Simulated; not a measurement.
# Charge states of Cl_O in B₂O₃

Cl on an O site (Cl_O) in B₂O₃ (Cmc2₁), in a supercell of 80 atoms, by PBEsol. Formation energies are given with chemical potentials of the pure elements. For O that is the O-rich limit. Other conditions shift all charge states alike, by an amount that depends on the compounds of Cl too. The solid line is the lowest formation energy, dotted lines continue each charge state, and the slope is the charge.

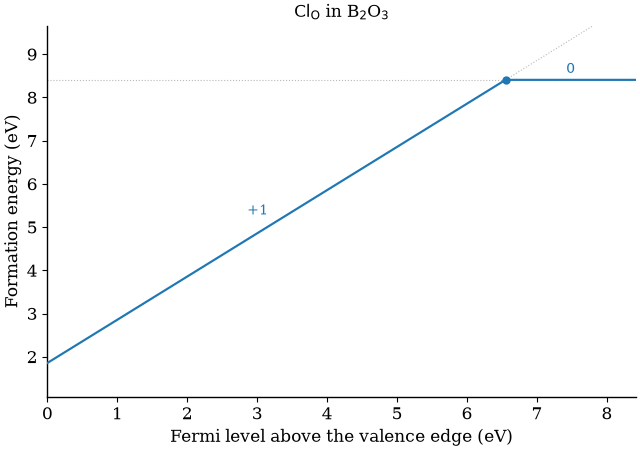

**Which charge state is the lowest with the Fermi level 1.7 eV above the valence edge, and what does the defect cost there?** +1, at 3.56 eV.

**Where is the level ε(+1/0)?** 6.55 eV above the valence edge, which is 1.86 eV below the conduction edge.

**Does it act as a donor or an acceptor when the Fermi level is in the middle of the gap?** As a donor: it is positively charged.

Charge states from +1 to 0 were run. The corrections for finite cell size reach 0.55 eV. PBEsol gives a gap of 8.41 eV, probably less than the measured one, and it can misplace deep levels by an eV or more. The chemical potential of Cl is that of the pure element; where a compound with the host's elements holds it more firmly, the true limit is lower, which raises all these energies alike and leaves the levels alone.

Unless a measurement is named, the values are calculated.

Measured cost of this study's runs, whether or not they are used above, all on 2 threads of Arm Neoverse N1, shared host:

| run | level | formula | atoms | charge | k-mesh | cutoff | wall time |
| --- | --- | --- | --- | --- | --- | --- | --- |
| cell relaxation | PBEsol | B2O3 | 10 | 0 | 7×7×7 | 420 eV | 73 s |
| DFPT phonons | PBEsol | B2O3 | 10 | 0 | 6×6×6 | 420 eV | 6.5 min |
| relaxation of atoms | PBEsol, spin-polarised | B32ClO47 | 80 | 0 | 1×1×1 | 420 eV | 11 min |
| relaxation of atoms | PBEsol | B32ClO47 | 80 | +1 | 1×1×1 | 420 eV | 2.6 min |
| relaxation of atoms | PBEsol | B2O3 | 10 | 0 | 2×2×2 | 420 eV | 3.2 s |
| SCF and fields at the nuclei, from a saved state | PBEsol, spin-polarised | B32ClO47 | 80 | 0 | 1×1×1 | 420 eV | 73 s |
| SCF, from a saved state | PBEsol | B32ClO47 | 80 | +1 | 1×1×1 | 420 eV | 28 s |
| SCF and bands | PBEsol | B2O3 | 10 | 0 | 2×2×2 | 420 eV | 58 s |
| place-levels (post-processing) | PBEsol | B32ClO47 | 80 | 0 | – | – | 0.23 s |

Each time is that of one step. Some steps read the files of earlier runs, which need not all be listed here.
